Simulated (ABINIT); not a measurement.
**Hubbard response calculation, with input and output: SrVO3 (part 1 of 4)**

SrVO3 (5 atoms in the cell), computed with Kohn-Sham DFT of a periodic cell, PBE, DFT+U, JTH PAW PBE v2.0, spin-polarised (ABINIT 10.8.3).

The structure derives from an entry of the Crystallography Open Database.

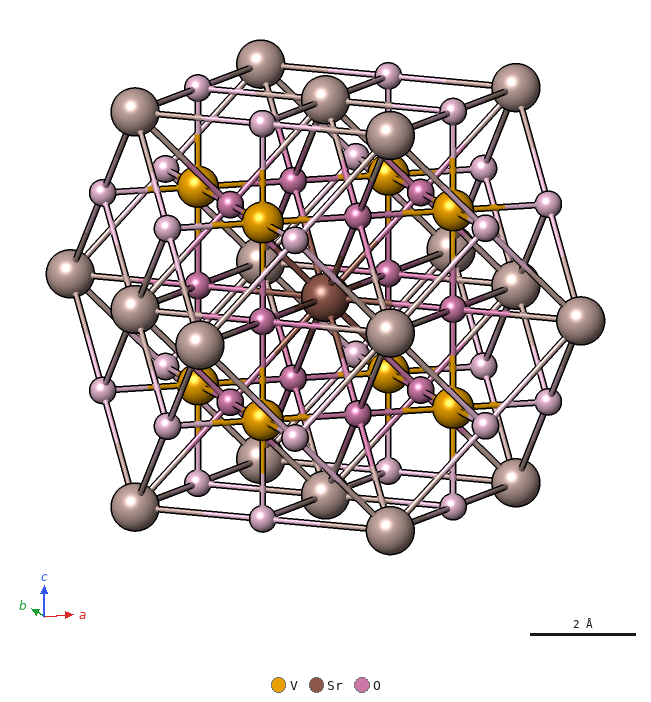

Fig. 1: The structure (ball-and-stick view of the cell of the calculation, seen slightly off an axis; neighbours outside the cell are drawn fainter). An atom can appear more than once, as a periodic image.

The input
```
# Datasets
ndtset 3

# Pseudopotentials
pp_dirpath "./"
pseudos "V.GGA_PBE-JTH.xml, Sr.GGA_PBE-JTH.xml, O.GGA_PBE-JTH.xml"

# Structure
acell 3*1.0
rprim
     7.2582490721     0.0000000000     0.0000000000
     0.0000000000     7.2582490721     0.0000000000
     0.0000000000     0.0000000000     7.2582490721
ntypat 3
znucl 23 38 8
natom 5
typat 1 2 3 3 3
xred
            0.0            0.0            0.0
            1/2            1/2            1/2
            0.0            0.0            1/2
            0.0            1/2            0.0
            1/2            0.0            0.0

# Plane-wave basis
ecut 19.0
pawecutdg 38.0
pawxcdev 0

# k points
kptopt 2
ngkpt 4 4 4
nshiftk 1
shiftk 0.0 0.0 0.0

# Exchange and correlation
ixc 11

# Bands and occupations
nband 26
occopt 3
tsmear 0.05 eV

# Spin
nsppol 2
spinat
     0.0000000000     0.0000000000     2.0000000000
     0.0000000000     0.0000000000     0.0000000000
     0.0000000000     0.0000000000     0.0000000000
     0.0000000000     0.0000000000     0.0000000000
     0.0000000000     0.0000000000     0.0000000000
nsym 1

# DFT+U
usepawu 1
lpawu 2 -1 -1
upawu 0.0 0.0 0.0 eV
jpawu 0.0 0.0 0.0 eV
dmatpuopt 3

# SCF cycle
nstep 120
tolvrs 1.0e-9

# Output
prteig 0
prtebands 0
prtden 0
prtwf 0

# Linear response
irdwfk 1
macro_uj 4
pawujat 1
pawujv1 -0.1 eV
pawujv2 0.05 eV
pawujv3 0.1 eV
```

File gs.abi
```
# Pseudopotentials
pp_dirpath "./"
pseudos "V.GGA_PBE-JTH.xml, Sr.GGA_PBE-JTH.xml, O.GGA_PBE-JTH.xml"

# Structure
acell 3*1.0
rprim
     7.2582490721     0.0000000000     0.0000000000
     0.0000000000     7.2582490721     0.0000000000
     0.0000000000     0.0000000000     7.2582490721
ntypat 3
znucl 23 38 8
natom 5
typat 1 2 3 3 3
xred
            0.0            0.0            0.0
            1/2            1/2            1/2
            0.0            0.0            1/2
            0.0            1/2            0.0
            1/2            0.0            0.0

# Plane-wave basis
ecut 19.0
pawecutdg 38.0
pawxcdev 0

# k points
kptopt 2
ngkpt 4 4 4
nshiftk 1
shiftk 0.0 0.0 0.0

# Exchange and correlation
ixc 11

# Bands and occupations
nband 26
occopt 3
tsmear 0.05 eV

# Spin
nsppol 2
spinat
     0.0000000000     0.0000000000     2.0000000000
     0.0000000000     0.0000000000     0.0000000000
     0.0000000000     0.0000000000     0.0000000000
     0.0000000000     0.0000000000     0.0000000000
     0.0000000000     0.0000000000     0.0000000000
nsym 1

# DFT+U
usepawu 1
lpawu 2 -1 -1
upawu 0.0 0.0 0.0 eV
jpawu 0.0 0.0 0.0 eV
dmatpuopt 3

# SCF cycle
nstep 120
tolvrs 1.0e-9

# Output
prteig 0
prtebands 0
prtden 0
```

Command:
```bash
abinit gs.abi > log 2>&1
ln -s gso_WFK runi_DS1_WFK
ln -s gso_WFK runi_DS2_WFK
ln -s gso_WFK runi_DS3_WFK
abinit run.abi > log 2>&1
lruj runo_DS1_LRUJ.nc runo_DS2_LRUJ.nc runo_DS3_LRUJ.nc > lruj.log 2>&1
```

The program's output
```
.Version 10.8.3 of ABINIT
 DATASET    1 : space group P1 (#  1); Bravais aP (primitive triclinic)
================================================================================
 Values of the parameters that define the memory need for DATASET  1.
     intxc =       0    ionmov =       0      iscf =      17    lmnmax =      18
     lnmax =       6     mgfft =      30  mpssoang =       3    mqgrid =    3001
     natom =       5  nloc_mem =       2    nspden =       2   nspinor =       1
    nsppol =       2      nsym =       1    n1xccc =       1    ntypat =       3
    occopt =       3   xclevel =       2
       mpw =        1528          nfft =       27000          nkpt =          36
 PAW method is used; the additional fine FFT grid is defined by:
   mgfftf=        45    nfftf =     91125
================================================================================
================================================================================

 DATASET    2 : space group P1 (#  1); Bravais aP (primitive triclinic)
================================================================================
 Values of the parameters that define the memory need for DATASET  2.
     intxc =       0    ionmov =       0      iscf =      17    lmnmax =      18
     lnmax =       6     mgfft =      30  mpssoang =       3    mqgrid =    3001
     natom =       5  nloc_mem =       2    nspden =       2   nspinor =       1
    nsppol =       2      nsym =       1    n1xccc =       1    ntypat =       3
    occopt =       3   xclevel =       2
       mpw =        1528          nfft =       27000          nkpt =          36
 PAW method is used; the additional fine FFT grid is defined by:
   mgfftf=        45    nfftf =     91125
================================================================================
================================================================================

 DATASET    3 : space group P1 (#  1); Bravais aP (primitive triclinic)
================================================================================
 Values of the parameters that define the memory need for DATASET  3.
     intxc =       0    ionmov =       0      iscf =      17    lmnmax =      18
     lnmax =       6     mgfft =      30  mpssoang =       3    mqgrid =    3001
     natom =       5  nloc_mem =       2    nspden =       2   nspinor =       1
    nsppol =       2      nsym =       1    n1xccc =       1    ntypat =       3
    occopt =       3   xclevel =       2
       mpw =        1528          nfft =       27000          nkpt =          36
 PAW method is used; the additional fine FFT grid is defined by:
   mgfftf=        45    nfftf =     91125
================================================================================
================================================================================

--------------------------------------------------------------------------------
------------- Echo of variables that govern the present computation ------------
--------------------------------------------------------------------------------
 -outvars: echo values of preprocessed input variables --------
            acell      1.0000000000E+00  1.0000000000E+00  1.0000000000E+00 Bohr
              amu      5.09415000E+01  8.76200000E+01  1.59994000E+01
         atvshift1      -0.00367   -0.00367   -0.00367   -0.00367   -0.00367
                         0.00367    0.00367    0.00367    0.00367    0.00367
                         0.00000    0.00000    0.00000    0.00000    0.00000
                         0.00000    0.00000    0.00000    0.00000    0.00000
                         0.00000    0.00000    0.00000    0.00000    0.00000
                         0.00000    0.00000    0.00000    0.00000    0.00000
                         0.00000    0.00000    0.00000    0.00000    0.00000
                         0.00000    0.00000    0.00000    0.00000    0.00000
                         0.00000    0.00000    0.00000    0.00000    0.00000
                         0.00000    0.00000    0.00000    0.00000    0.00000
         atvshift2       0.00184    0.00184    0.00184    0.00184    0.00184
                        -0.00184   -0.00184   -0.00184   -0.00184   -0.00184
                         0.00000    0.00000    0.00000    0.00000    0.00000
                         0.00000    0.00000    0.00000    0.00000    0.00000
                         0.00000    0.00000    0.00000    0.00000    0.00000
                         0.00000    0.00000    0.00000    0.00000    0.00000
                         0.00000    0.00000    0.00000    0.00000    0.00000
                         0.00000    0.00000    0.00000    0.00000    0.00000
                         0.00000    0.00000    0.00000    0.00000    0.00000
                         0.00000    0.00000    0.00000    0.00000    0.00000
         atvshift3       0.00367    0.00367    0.00367    0.00367    0.00367
                        -0.00367   -0.00367   -0.00367   -0.00367   -0.00367
                         0.00000    0.00000    0.00000    0.00000    0.00000
                         0.00000    0.00000    0.00000    0.00000    0.00000
                         0.00000    0.00000    0.00000    0.00000    0.00000
                         0.00000    0.00000    0.00000    0.00000    0.00000
                         0.00000    0.00000    0.00000    0.00000    0.00000
                         0.00000    0.00000    0.00000    0.00000    0.00000
                         0.00000    0.00000    0.00000    0.00000    0.00000
                         0.00000    0.00000    0.00000    0.00000    0.00000
           diemix      4.50000000E-01
        dmatpuopt           3
             ecut      1.90000000E+01 Hartree
           irdwfk           1
              ixc          11
           jdtset        1    2    3
           kptopt           2
         kptrlatt        4    0    0      0    4    0      0    0    4
          kptrlen      2.90329963E+01
            lpawu           2      -1      -1
         macro_uj        4
            natom           5
            nband          26
        natvshift        5
           ndtset           3
            ngfft          30      30      30
          ngfftdg          45      45      45
             nkpt          36
           nspden           2
           nsppol           2
            nstep         120
             nsym           1
           ntypat           3
           occopt           3
        pawecutdg      3.80000000E+01 Hartree
           pawujv1    -3.6749322176E-03 Hartree
           pawujv2     1.8374661088E-03 Hartree
           pawujv3     3.6749322176E-03 Hartree
         pawxcdev           0
           prtden           0
        prtebands           0
           prteig           0
            prtwf           0
            rprim      7.2582490721E+00  0.0000000000E+00  0.0000000000E+00
                       0.0000000000E+00  7.2582490721E+00  0.0000000000E+00
                       0.0000000000E+00  0.0000000000E+00  7.2582490721E+00
          spgroup           1
           spinat      0.0000000000E+00  0.0000000000E+00  2.0000000000E+00
                       0.0000000000E+00  0.0000000000E+00  0.0000000000E+00
                       0.0000000000E+00  0.0000000000E+00  0.0000000000E+00
                       0.0000000000E+00  0.0000000000E+00  0.0000000000E+00
                       0.0000000000E+00  0.0000000000E+00  0.0000000000E+00
           tolvrs      1.00000000E-09
           tsmear      1.83746611E-03 Hartree
            typat      1  2  3  3  3
          usepawu           1
           useylm           1
           xangst      0.0000000000E+00  0.0000000000E+00  0.0000000000E+00
                       1.9204499987E+00  1.9204499987E+00  1.9204499987E+00
                       0.0000000000E+00  0.0000000000E+00  1.9204499987E+00
                       0.0000000000E+00  1.9204499987E+00  0.0000000000E+00
                       1.9204499987E+00  0.0000000000E+00  0.0000000000E+00
            xcart      0.0000000000E+00  0.0000000000E+00  0.0000000000E+00
                       3.6291245361E+00  3.6291245361E+00  3.6291245361E+00
                       0.0000000000E+00  0.0000000000E+00  3.6291245361E+00
                       0.0000000000E+00  3.6291245361E+00  0.0000000000E+00
                       3.6291245361E+00  0.0000000000E+00  0.0000000000E+00
             xred      0.0000000000E+00  0.0000000000E+00  0.0000000000E+00
                       5.0000000000E-01  5.0000000000E-01  5.0000000000E-01
                       0.0000000000E+00  0.0000000000E+00  5.0000000000E-01
                       0.0000000000E+00  5.0000000000E-01  0.0000000000E+00
                       5.0000000000E-01  0.0000000000E+00  0.0000000000E+00
            znucl       23.00000   38.00000    8.00000

================================================================================

 chkinp: Checking input parameters for consistency, jdtset=   1.

 chkinp: Checking input parameters for consistency, jdtset=   2.

 chkinp: Checking input parameters for consistency, jdtset=   3.

================================================================================
== DATASET  1 ==================================================================

--- !DatasetInfo
iteration_state: {dtset: 1, }
dimensions: {natom: 5, nkpt: 36, mband: 26, nsppol: 2, nspinor: 1, nspden: 2, mpw: 1528, }
cutoff_energies: {ecut:  19.0, pawecutdg:  38.0, }
electrons: {nelect:   4.10000000E+01, charge:   0.00000000E+00, occopt:   3.00000000E+00, tsmear:   1.83746611E-03, }
meta: {optdriver: 0, ionmov: 0, optcell: 0, iscf: 17, paral_kgb: 0, }
...

 Exchange-correlation functional for the present dataset will be:
  GGA: Perdew-Burke-Ernzerhof functional - ixc=11
  J.P.Perdew, K.Burke, M.Ernzerhof, PRL 77, 3865 (1996)

 Real(R)+Recip(G) space primitive vectors, cartesian coordinates (Bohr,Bohr^-1):
 R(1)=  7.2582491  0.0000000  0.0000000  G(1)=  0.1377743  0.0000000  0.0000000
 R(2)=  0.0000000  7.2582491  0.0000000  G(2)=  0.0000000  0.1377743  0.0000000
 R(3)=  0.0000000  0.0000000  7.2582491  G(3)=  0.0000000  0.0000000  0.1377743
 Unit cell volume ucvol=  3.8238038E+02 bohr^3
 Angles (23,13,12)=  9.00000000E+01  9.00000000E+01  9.00000000E+01 degrees

 Coarse grid specifications (used for wave-functions):

 getcut: wavevector=  0.0000  0.0000  0.0000  ngfft=  30  30  30
         ecut(hartree)=     19.000   => boxcut(ratio)=   2.10643

 Fine grid specifications (used for densities):

 getcut: wavevector=  0.0000  0.0000  0.0000  ngfft=  45  45  45
         ecut(hartree)=     38.000   => boxcut(ratio)=   2.18456

--- Pseudopotential description ------------------------------------------------
- pspini: atom type   1  psp file is ./V.GGA_PBE-JTH.xml
 Pseudopotential format is: paw10
 basis_size (lnmax)=  6 (lmn_size= 18), orbitals=   0   0   1   1   2   2
 Spheres core radius: rc_sph= 2.21062609
 Shapefunction is BESSEL type: shapef(r,l)=aa(1,l)*jl(q(1,l)*r)+aa(2,l)*jl(q(2,l)*r)
 Radius for shape functions =  2.01138968
 Compensation charge density is not taken into account in XC energy/potential

- pspini: atom type   2  psp file is ./Sr.GGA_PBE-JTH.xml
 Pseudopotential format is: paw10
 basis_size (lnmax)=  6 (lmn_size= 18), orbitals=   0   0   1   1   2   2
 Spheres core radius: rc_sph= 2.20669967
 Shapefunction is SIN type: shapef(r)=[sin(pi*r/rshp)/(pi*r/rshp)]**2
 Radius for shape functions =  1.70850426
 Compensation charge density is not taken into account in XC energy/potential

- pspini: atom type   3  psp file is ./O.GGA_PBE-JTH.xml
 Pseudopotential format is: paw10
 basis_size (lnmax)=  4 (lmn_size=  8), orbitals=   0   0   1   1
 Spheres core radius: rc_sph= 1.41465230
 Shapefunction is SIN type: shapef(r)=[sin(pi*r/rshp)/(pi*r/rshp)]**2
 Radius for shape functions =  1.20231231
 Compensation charge density is not taken into account in XC energy/potential

   2.43273200E+03                                ecore*ucvol(ha*bohr**3)
--------------------------------------------------------------------------------

-inwffil : will read wavefunctions from disk file runi_DS1_WFK

 ******************************************
 DFT+U Method used: FLL
 ******************************************

================================================================================

--- !BeginCycle
iteration_state: {dtset: 1, }
solver: {iscf: 17, nstep: 120, nline: 4, wfoptalg: 10, }
tolerances: {tolvrs: 1.00E-09, }
...

     iter   Etot(hartree)      deltaE(h)  residm     nres2   difmagsph maxmagsph
 ETOT  1  -151.83378284375    -1.518E+02 1.675E-04 5.218E-03 5.840E-01 5.840E-01
 ETOT  2  -151.83379130901    -8.465E-06 1.493E-04 2.955E-03 2.776E-03 5.868E-01
 ETOT  3  -151.83380034690    -9.038E-06 1.409E-04 3.300E-04 8.424E-03 5.952E-01
 ETOT  4  -151.83380219443    -1.848E-06 1.276E-04 1.028E-04 5.147E-04 5.955E-01
 ETOT  5  -151.83380452587    -2.331E-06 1.302E-04 2.617E-05 1.801E-04 5.956E-01
 ETOT  6  -151.83380463669    -1.108E-07 1.084E-04 4.937E-06 2.536E-04 5.959E-01
 ETOT  7  -151.83380477675    -1.401E-07 9.836E-05 1.955E-06 4.496E-04 5.963E-01
 ETOT  8  -151.83380480257    -2.582E-08 7.354E-05 9.507E-08 2.268E-04 5.966E-01
 ETOT  9  -151.83380480362    -1.045E-09 6.035E-05 4.006E-08 5.302E-05 5.966E-01
 ETOT 10  -151.83380480645    -2.834E-09 4.529E-05 4.122E-08 6.894E-05 5.966E-01
 ETOT 11  -151.83380480645     4.036E-12 3.635E-05 2.674E-09 1.185E-06 5.966E-01
 ETOT 12  -151.83380480644     3.467E-12 2.768E-05 3.145E-10 3.455E-06 5.966E-01

 At SCF step   12       nres2   =  3.14E-10 < tolvrs=  1.00E-09 =>converged.

 Cartesian components of stress tensor (hartree/bohr^3)
  sigma(1 1)= -1.15206606E-04  sigma(3 2)= -3.87042490E-11
  sigma(2 2)= -1.15206782E-04  sigma(3 1)=  5.30741700E-12
  sigma(3 3)= -1.15206830E-04  sigma(2 1)=  5.75499403E-11

--- !ResultsGS
iteration_state: {dtset: 1, }
comment   : Summary of ground state results
lattice_vectors:
- [  7.2582491,   0.0000000,   0.0000000, ]
- [  0.0000000,   7.2582491,   0.0000000, ]
- [  0.0000000,   0.0000000,   7.2582491, ]
lattice_lengths: [   7.25825,    7.25825,    7.25825, ]
lattice_angles: [ 90.000,  90.000,  90.000, ] # degrees, (23, 13, 12)
lattice_volume:   3.8238038E+02
convergence: {deltae:  3.467E-12, res2:  3.145E-10, residm:  2.768E-05, diffor: null, }
etotal    :  -1.51833805E+02
entropy   :   0.00000000E+00
fermie    :   3.04216480E-01
cartesian_stress_tensor: # hartree/bohr^3
- [ -1.15206606E-04,   5.75499403E-11,   5.30741700E-12, ]
- [  5.75499403E-11,  -1.15206782E-04,  -3.87042490E-11, ]
- [  5.30741700E-12,  -3.87042490E-11,  -1.15206830E-04, ]
pressure_GPa:   3.3895E+00
xred      :
- [  0.0000E+00,   0.0000E+00,   0.0000E+00,  V]
- [  5.0000E-01,   5.0000E-01,   5.0000E-01, Sr]
- [  0.0000E+00,   0.0000E+00,   5.0000E-01,  O]
- [  0.0000E+00,   5.0000E-01,   0.0000E+00,  O]
- [  5.0000E-01,   0.0000E+00,   0.0000E+00,  O]
cartesian_forces: # hartree/bohr
- [ -2.74819083E-07,   4.20191444E-10,   1.03400265E-09, ]
- [  4.80320961E-09,   5.44291749E-09,  -2.70560773E-09, ]
- [  7.32727075E-09,  -1.38516366E-09,   6.02181500E-10, ]
- [  4.41351942E-09,  -3.48912258E-09,  -7.54641810E-11, ]
- [  2.58275083E-07,  -9.88822703E-10,   1.14488776E-09, ]
force_length_stats: {min:   5.62661753E-09, max:   2.74821349E-07, mean:   1.10791167E-07, }
...
```

Cost: the ABINIT run behind this (5 atoms in its input) took 7.9 min (wall time) on one thread of Arm Neoverse V1. The host was shared with other jobs.
